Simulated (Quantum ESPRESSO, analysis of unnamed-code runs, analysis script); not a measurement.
# V_O in Li2O (Fm-3m): levels at two cutoffs (Quantum ESPRESSO)

Aim: the levels and formation energies of V_O in Li2O (Fm-3m), first at a low plane-wave cutoff, which gives cheap structures, then at a higher one. The model is a cell of 81 host atoms with 1 O taken out.

Calculated with Quantum ESPRESSO 7.5; two cutoffs on one cell.

**1. The starting structure**

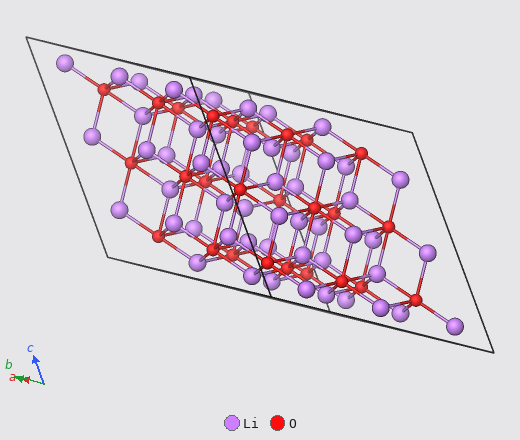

The starting structure, seen from a free direction (lithium purple, oxygen red).

The cell holds 80 atoms: 54 Li and 26 O. Its edges and angles: a = 9.685 Å, b = 9.685 Å, c = 9.685 Å, α = 60.0°, β = 60.0°, γ = 60.0°. It derives from Li2O (space group Fm-3m). Nearest the centre at fractional (0.667, 0.333, 0.667): Li31 at 1.98 Å, Li34 at 1.98 Å, Li58 at 1.98 Å, Li68 at 1.98 Å, Li71 at 1.98 Å, Li44 at 1.98 Å, Li40 at 1.98 Å, Li62 at 1.98 Å.

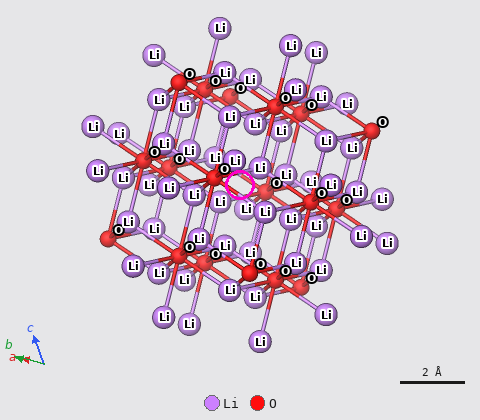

The atoms within 5 Å of the centre. A ring marks the centre wherever it is empty.

Structure file:

```
CELL_PARAMETERS angstrom
0.00000 6.84853 6.84853
6.84853 0.00000 6.84853
6.84853 6.84853 0.00000
ATOMIC_POSITIONS crystal
Li 0.25000 0.25000 0.25000
Li 0.08333 0.08333 0.08333
O 0.00000 0.00000 0.00000
Li 0.25000 0.25000 0.58333
Li 0.08333 0.08333 0.41667
O 0.00000 0.00000 0.33333
Li 0.25000 0.25000 0.91667
Li 0.08333 0.08333 0.75000
O 0.00000 0.00000 0.66667
Li 0.25000 0.58333 0.25000
Li 0.08333 0.41667 0.08333
O 0.00000 0.33333 0.00000
Li 0.25000 0.58333 0.58333
Li 0.08333 0.41667 0.41667
O 0.00000 0.33333 0.33333
Li 0.25000 0.58333 0.91667
Li 0.08333 0.41667 0.75000
O 0.00000 0.33333 0.66667
Li 0.25000 0.91667 0.25000
Li 0.08333 0.75000 0.08333
O 0.00000 0.66667 0.00000
Li 0.25000 0.91667 0.58333
Li 0.08333 0.75000 0.41667
O 0.00000 0.66667 0.33333
Li 0.25000 0.91667 0.91667
Li 0.08333 0.75000 0.75000
O 0.00000 0.66667 0.66667
Li 0.58333 0.25000 0.25000
Li 0.41667 0.08333 0.08333
O 0.33333 0.00000 0.00000
Li 0.58333 0.25000 0.58333
Li 0.41667 0.08333 0.41667
O 0.33333 0.00000 0.33333
Li 0.58333 0.25000 0.91667
Li 0.41667 0.08333 0.75000
O 0.33333 0.00000 0.66667
Li 0.58333 0.58333 0.25000
Li 0.41667 0.41667 0.08333
O 0.33333 0.33333 0.00000
Li 0.58333 0.58333 0.58333
Li 0.41667 0.41667 0.41667
O 0.33333 0.33333 0.33333
Li 0.58333 0.58333 0.91667
Li 0.41667 0.41667 0.75000
O 0.33333 0.33333 0.66667
Li 0.58333 0.91667 0.25000
Li 0.41667 0.75000 0.08333
O 0.33333 0.66667 0.00000
Li 0.58333 0.91667 0.58333
Li 0.41667 0.75000 0.41667
O 0.33333 0.66667 0.33333
Li 0.58333 0.91667 0.91667
Li 0.41667 0.75000 0.75000
O 0.33333 0.66667 0.66667
Li 0.91667 0.25000 0.25000
Li 0.75000 0.08333 0.08333
O 0.66667 0.00000 0.00000
Li 0.91667 0.25000 0.58333
Li 0.75000 0.08333 0.41667
O 0.66667 0.00000 0.33333
Li 0.91667 0.25000 0.91667
Li 0.75000 0.08333 0.75000
O 0.66667 0.00000 0.66667
Li 0.91667 0.58333 0.25000
Li 0.75000 0.41667 0.08333
O 0.66667 0.33333 0.00000
Li 0.91667 0.58333 0.58333
Li 0.75000 0.41667 0.41667
O 0.66667 0.33333 0.33333
Li 0.91667 0.58333 0.91667
Li 0.75000 0.41667 0.75000
Li 0.91667 0.91667 0.25000
Li 0.75000 0.75000 0.08333
O 0.66667 0.66667 0.00000
Li 0.91667 0.91667 0.58333
Li 0.75000 0.75000 0.41667
O 0.66667 0.66667 0.33333
Li 0.91667 0.91667 0.91667
Li 0.75000 0.75000 0.75000
O 0.66667 0.66667 0.66667
```

Screening for the image-charge correction: ε∞ = 2.94, ε0 = 7.43, from a response run on this crystal (DFPT, PBEsol, ph.x of Quantum ESPRESSO) at that run's own cell.

The relaxed host is scaled by −0.4 % along all axes; the dielectric constants are those of the unstrained host.

The cell's shortest repeat is 9.7 Å.

**2. The charge states at 27 Ry**

Each charge needs its own total energy at its own relaxed structure. The atoms start from small random displacements, which break the symmetry of the ideal sites. A uniform background keeps charged cells neutral.

Method: Quantum ESPRESSO plane-wave DFT, PBEsol, GBRV 1.5 PBEsol potentials. One state in full; the table below says how the others differ.

Contents of pw.in:

```
&CONTROL
  calculation = 'relax'
  prefix = 'pwscf'
  outdir = './tmp'
  pseudo_dir = './pseudo'
  tprnfor = .true.
  disk_io = 'low'
  nstep = 70
  forc_conv_thr = 0.00097
  etot_conv_thr = 0.0001
/
&SYSTEM
  ibrav = 0
  nat = 80
  ntyp = 2
  ecutwfc = 27
  ecutrho = 216
  nbnd = 162
  occupations = 'fixed'
  tot_charge = 2
  nosym = .true.
/
&ELECTRONS
  conv_thr = 8d-08
  electron_maxstep = 100
  mixing_beta = 0.5
/
&IONS
  ion_dynamics = 'bfgs'
/
ATOMIC_SPECIES
Li     6.9400 li_pbesol_v1.4.uspp.F.UPF
O     15.9990 o_pbesol_v1.2.uspp.F.UPF
CELL_PARAMETERS angstrom
   0.0000000000    6.8485318725    6.8485318725
   6.8485318725    0.0000000000    6.8485318725
   6.8485318725    6.8485318725    0.0000000000
ATOMIC_POSITIONS crystal
Li     0.2484665614    0.2562751959    0.2480356556
Li     0.0850311115    0.0825380337    0.0878509975
[... 28 atom lines left out ...]
Li     0.5893873632    0.2487512992    0.5795991164
[... 2 atom lines left out ...]
Li     0.5809975768    0.2558637870    0.9168051409
[... 5 atom lines left out ...]
Li     0.5881171393    0.5809186623    0.5788487391
[... 3 atom lines left out ...]
Li     0.4142258939    0.4124218479    0.7552106507
O      0.3384559755    0.3325254255    0.6674332989
[... 11 atom lines left out ...]
O      0.6685663333    0.0044055604   -0.0054336822
Li     0.9192128366    0.2501752803    0.5866140163
[... 3 atom lines left out ...]
Li     0.7524006739    0.0865131344    0.7439039367
[... 5 atom lines left out ...]
Li     0.7516594259    0.4157972719    0.4212456119
O      0.6658574715    0.3381221842    0.3346446772
[... 1 atom line left out ...]
Li     0.7514584648    0.4208641273    0.7501352827
[... 5 atom lines left out ...]
O      0.6690895521    0.6643035453    0.3378776008
[... 2 atom lines left out ...]
O      0.6665816281    0.6653391237    0.6723996310
K_POINTS crystal
1
0.25 0.25 0.25 1.0
```

Contents of pp_potential.in:

```
&INPUTPP
  prefix = 'pwscf'
  outdir = './tmp'
  filplot = 'potential.dat'
  plot_num = 11
/
&PLOT
  nfile = 1
  filepp(1) = 'potential.dat'
  iflag = 3
  output_format = 6
  fileout = 'potential.cube'
/
```

Started as:

```console
> OMP_NUM_THREADS=1 mpirun -n 2 pw.x -in pw.in > pw.out
> OMP_NUM_THREADS=1 mpirun -n 2 pp.x -in pp_potential.in > pp_potential.out
```

What it wrote:

```text
[shortened: banners, details of potentials and solvers, and blank lines are left out]
     bravais-lattice index     =            0
     lattice parameter (alat)  =      18.3025  a.u.
     unit-cell volume          =    4335.2989 (a.u.)^3
     number of atoms/cell      =           80
     number of atomic types    =            2
     number of electrons       =       316.00
     number of Kohn-Sham states=          162
     kinetic-energy cutoff     =      27.0000  Ry
     charge density cutoff     =     216.0000  Ry
     scf convergence threshold =      8.0E-08
     mixing beta               =       0.5000
     number of iterations used =            8  plain     mixing
     energy convergence thresh.=      1.0E-04
     force convergence thresh. =      9.7E-04
     Exchange-correlation= SLA  PW   PSX  PSC
                           (   1   4  10   8   0   0   0)
     nstep                     =           70
     crystal axes: (cart. coord. in units of alat)
               a(1) = (   0.000000   0.707107   0.707107 )
[...]
total energy              =   -1620.61111015 Ry
     estimated scf accuracy    <          3.7E-09 Ry
     iteration #  6     ecut=    27.00 Ry     beta= 0.50
[...]
k = 0.1768 0.1768 0.1768 ( 10285 PWs)   bands (ev):
   -39.5558 -39.5378 -39.5325 -39.5313 -39.5160 -39.5110 -39.5103 -39.4937
[...]
highest occupied, lowest unoccupied level (ev):     2.8135    5.4687
!    total energy              =   -1620.61111015 Ry
     estimated scf accuracy    <          3.2E-10 Ry
[...]
convergence has been achieved in   6 iterations
     Forces acting on atoms (cartesian axes, Ry/au):
     atom    1 type  1   force =    -0.00027263    0.00028232    0.00002347
[...]
Total force =     0.003543     Total SCF correction =     0.000037
[...]
bfgs converged in  15 scf cycles and  14 bfgs steps
[...]
End of BFGS Geometry Optimization
     Final energy             =   -1620.6111101541 Ry
[...]
ATOMIC_POSITIONS (crystal)
Li               0.2503254497        0.2502093943        0.2504919659
[...]
JOB DONE.
```

It took 13 min on 2 MPI ranks of Arm Neoverse V2, shared host; peak memory 1.1 GiB; 26 min of CPU time.

The runs, on 2 MPI ranks of Arm Neoverse V2, shared host:

```csv
charge,moment held (μB),k-points,occupations,outcome,force calls,largest force component (eV/Å),time
0,no spin,"one point at (¼, ¼, ¼)",fixed,converged,13,0.025,9.2 min
+2,no spin,"one point at (¼, ¼, ¼)",fixed,converged,15,0.015,13 min
+1,1,"one point at (¼, ¼, ¼)",fixed,converged,14,0.021,24 min
```

**3. The charge states at 40 Ry**

Each charge needs its own total energy at its own relaxed structure. These runs start from structures relaxed at a lower cutoff in the same cell. A uniform background keeps charged cells neutral.

Method: Quantum ESPRESSO plane-wave DFT, PBEsol, GBRV 1.5 PBEsol potentials. One state in full; the table below says how the others differ.

Contents of pw.in:

```
&CONTROL
  calculation = 'relax'
  prefix = 'pwscf'
  outdir = './tmp'
  pseudo_dir = './pseudo'
  tprnfor = .true.
  disk_io = 'low'
  nstep = 70
  forc_conv_thr = 0.00097
  etot_conv_thr = 0.0001
/
&SYSTEM
  ibrav = 0
  nat = 80
  ntyp = 2
  ecutwfc = 40
  ecutrho = 324
  nbnd = 162
  occupations = 'fixed'
  tot_charge = 2
  nosym = .true.
/
&ELECTRONS
  conv_thr = 8d-08
  electron_maxstep = 100
  mixing_beta = 0.5
/
&IONS
  ion_dynamics = 'bfgs'
/
ATOMIC_SPECIES
Li     6.9400 li_pbesol_v1.4.uspp.F.UPF
O     15.9990 o_pbesol_v1.2.uspp.F.UPF
CELL_PARAMETERS angstrom
   0.0000000000    6.8485318725    6.8485318725
   6.8485318725    0.0000000000    6.8485318725
   6.8485318725    6.8485318725    0.0000000000
ATOMIC_POSITIONS crystal
Li     0.2503254497    0.2502093943    0.2504919659
Li     0.0845680076    0.0797802049    0.0848541812
[... 28 atom lines left out ...]
Li     0.5703074997    0.2373833986    0.5697917102
[... 2 atom lines left out ...]
Li     0.5701141891    0.2377032946    0.9560843552
[... 5 atom lines left out ...]
Li     0.5707825556    0.6223012555    0.5700983492
[... 3 atom lines left out ...]
Li     0.3768916778    0.4301308761    0.7640195262
O      0.3358712081    0.3335982556    0.6666396129
[... 8 atom lines left out ...]
O      0.3359164686    0.6645639540    0.6667449926
[... 2 atom lines left out ...]
O      0.6667609839    0.0029804771   -0.0024338720
Li     0.9568292865    0.2370070436    0.5700479103
[... 3 atom lines left out ...]
Li     0.7636109760    0.0444271447    0.7630853434
O      0.6666177531    0.0028714929    0.6663793894
[... 4 atom lines left out ...]
Li     0.7638099638    0.4304951006    0.3764675650
[... 2 atom lines left out ...]
Li     0.7642571568    0.4308602322    0.7633556852
[... 8 atom lines left out ...]
O      0.6671292879    0.6649030471    0.6664572719
K_POINTS crystal
1
0.25 0.25 0.25 1.0
```

pp_potential.in is that of step 2.

What it wrote:

```text
[shortened: banners, details of potentials and solvers, and blank lines are left out]
[banner, memory and clock lines left out]
     bravais-lattice index     =            0
     lattice parameter (alat)  =      18.3025  a.u.
     unit-cell volume          =    4335.2989 (a.u.)^3
     number of atoms/cell      =           80
     number of atomic types    =            2
     number of electrons       =       316.00
     number of Kohn-Sham states=          162
     kinetic-energy cutoff     =      40.0000  Ry
     charge density cutoff     =     324.0000  Ry
     scf convergence threshold =      8.0E-08
     mixing beta               =       0.5000
     number of iterations used =            8  plain     mixing
     energy convergence thresh.=      1.0E-04
     force convergence thresh. =      9.7E-04
     Exchange-correlation= SLA  PW   PSX  PSC
                           (   1   4  10   8   0   0   0)
     nstep                     =           70
     crystal axes: (cart. coord. in units of alat)
[...]
iteration #  2     ecut=    40.00 Ry     beta= 0.50
[...]
total energy              =   -1621.47757289 Ry
     estimated scf accuracy    <       0.00000132 Ry
     iteration # 11     ecut=    40.00 Ry     beta= 0.50
[...]
k = 0.1768 0.1768 0.1768 ( 18567 PWs)   bands (ev):
   -39.5533 -39.5341 -39.5286 -39.5275 -39.5114 -39.5061 -39.5054 -39.4877
[...]
highest occupied, lowest unoccupied level (ev):     2.7905    5.4659
!    total energy              =   -1621.47757322 Ry
     estimated scf accuracy    <       0.00000002 Ry
[...]
convergence has been achieved in  11 iterations
     Forces acting on atoms (cartesian axes, Ry/au):
     atom    1 type  1   force =    -0.00028230    0.00032858    0.00002272
[...]
Total force =     0.004512     Total SCF correction =     0.000163
[...]
bfgs converged in   1 scf cycles and   0 bfgs steps
[...]
End of BFGS Geometry Optimization
     Final energy             =   -1621.4775732166 Ry
[...]
ATOMIC_POSITIONS (crystal)
Li               0.2503254497        0.2502093943        0.2504919659
```

It took 2.2 min on 2 MPI ranks; peak memory 1.4 GiB; 4.3 min of CPU time.

The runs, on 2 MPI ranks of Arm Neoverse V2, shared host:

```csv
charge,moment held (μB),k-points,occupations,outcome,force calls,largest force component (eV/Å),time
0,no spin,"one point at (¼, ¼, ¼)",fixed,converged,1,0.023,2.3 min
+2,no spin,"one point at (¼, ¼, ¼)",fixed,converged,1,0.023,2.2 min
+1,1,"one point at (¼, ¼, ¼)",fixed,converged,1,0.019,6.1 min
```

**4. Corrections**

A charged cell interacts with its periodic copies and the background. The energy of a point charge, screened by the host's static dielectric constant, removes the leading part. The potential at far atoms (Gaussian weight of 0.7 Å), less the host's and less the model's, gives a shift, which enters times the charge. Each cutoff has its own host run, band edges and elemental references.

The cutoff of 27 Ry, by state, in eV:

```
charge  moment (μB)  energy over the host, electrons at the valence top  point-charge term  shift at far sites  its spread  correction
     0            0                                             442.721              0.000              -0.147       0.025       0.000
    +1            1                                             440.087              0.325              -0.169       0.048       0.156
    +2            0                                             438.228              1.298              -0.208       0.077       0.881
```

The cutoff of 40 Ry, by state, in eV:

```
charge  moment (μB)  energy over the host, electrons at the valence top  point-charge term  shift at far sites  its spread  correction
     0            0                                             443.089              0.000              -0.147       0.025       0.000
    +1            1                                             440.387              0.325              -0.168       0.048       0.156
    +2            0                                             438.458              1.298              -0.208       0.077       0.882
```

**5. Side by side**

Gap and levels in eV, each from its own valence top; in brackets without the correction:

```csv
cutoff,gap,(+2/+1),(+1/0)
27 Ry,4.850,1.134 (1.859),2.478 (2.634)
40 Ry,4.911,1.204 (1.930),2.545 (2.701)
```

Formation energies in eV, Fermi level at the valence top, the exchanged atoms taken from or given to their elements:

```
charge  27 Ry  40 Ry  difference
    +2  3.053  2.890      -0.163
    +1  4.186  4.094      -0.092
     0  6.664  6.639      -0.025
```

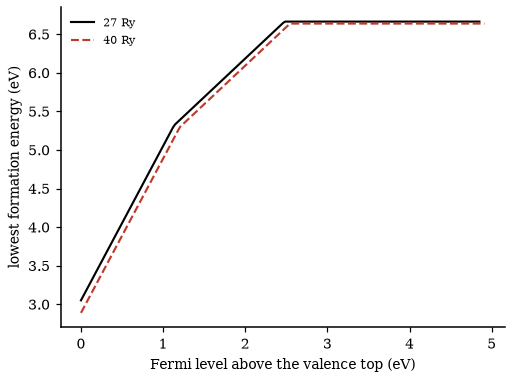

Lowest formation energy against the Fermi level, by cutoff.

**6. What came out**

| Item | Value |
| --- | --- |
| difference in the gap | 0.061 eV |
| largest difference in a level | 0.070 eV |
| largest difference in a formation energy | 0.163 eV |

In words: The corrected levels differ by at most 0.070 eV, at (+2/+1), the gaps by 0.061 eV and the formation energies by 0.163 eV. The cutoff of 27 Ry gives (+2/+1) at 1.13 and (+1/0) at 2.48 eV above the valence top, in a gap of 4.85 eV (charges 0 to +2 were run). The cutoff of 40 Ry gives (+2/+1) at 1.20 and (+1/0) at 2.55 eV above the valence top, in a gap of 4.91 eV (charges 0 to +2 were run). On the first structures the forces under the cutoff of 40 Ry met the threshold at once (largest component 0.023 eV/Å), so no atom was moved. The remarks that follow take the numbers of the cutoff of 40 Ry. The cell is strained by -0.35 % along each axis, and the dielectric constants are those of the unstrained crystal. The potential shift scatters over the far sites; times the charge that is up to 0.15 eV, a measure of how far the corrections hold. Under Li-rich conditions the lowest formation energy of the charges run is negative for Fermi levels from 0.00 to 1.54 eV. The elemental reference is the O2 molecule, taken at 0 K, with no correction of the binding and no zero-point energy. Core time for the states listed: 1.5 h with the cutoff of 27 Ry, from displaced ideal sites, 21 min with the cutoff of 40 Ry from relaxed ones, on shared hosts. Two cutoffs alone don't show that the higher one is converged. Limits: one k-point off the zone centre stands for the whole zone; PBEsol makes the gap too small and tends to spread out bound carriers.

[Logs are printed without paths, hosts, clocks, repeated set-up lines and the standing remarks that a program may print on its own settings, such as how far it seeks lower states.]

[Hosts, paths, dates, database ids (printed as entryN), source tags and the programs' standing remarks are cut or masked in the printed files.]

[Where a table of states has a column of steps, it counts the stored structures, which are thinned; the runs took as many ionic steps or more.]

[For some hosts the program warned that the k-mesh of the response run may be too coarse for force constants and the static dielectric constant; such warnings are not shown here.]
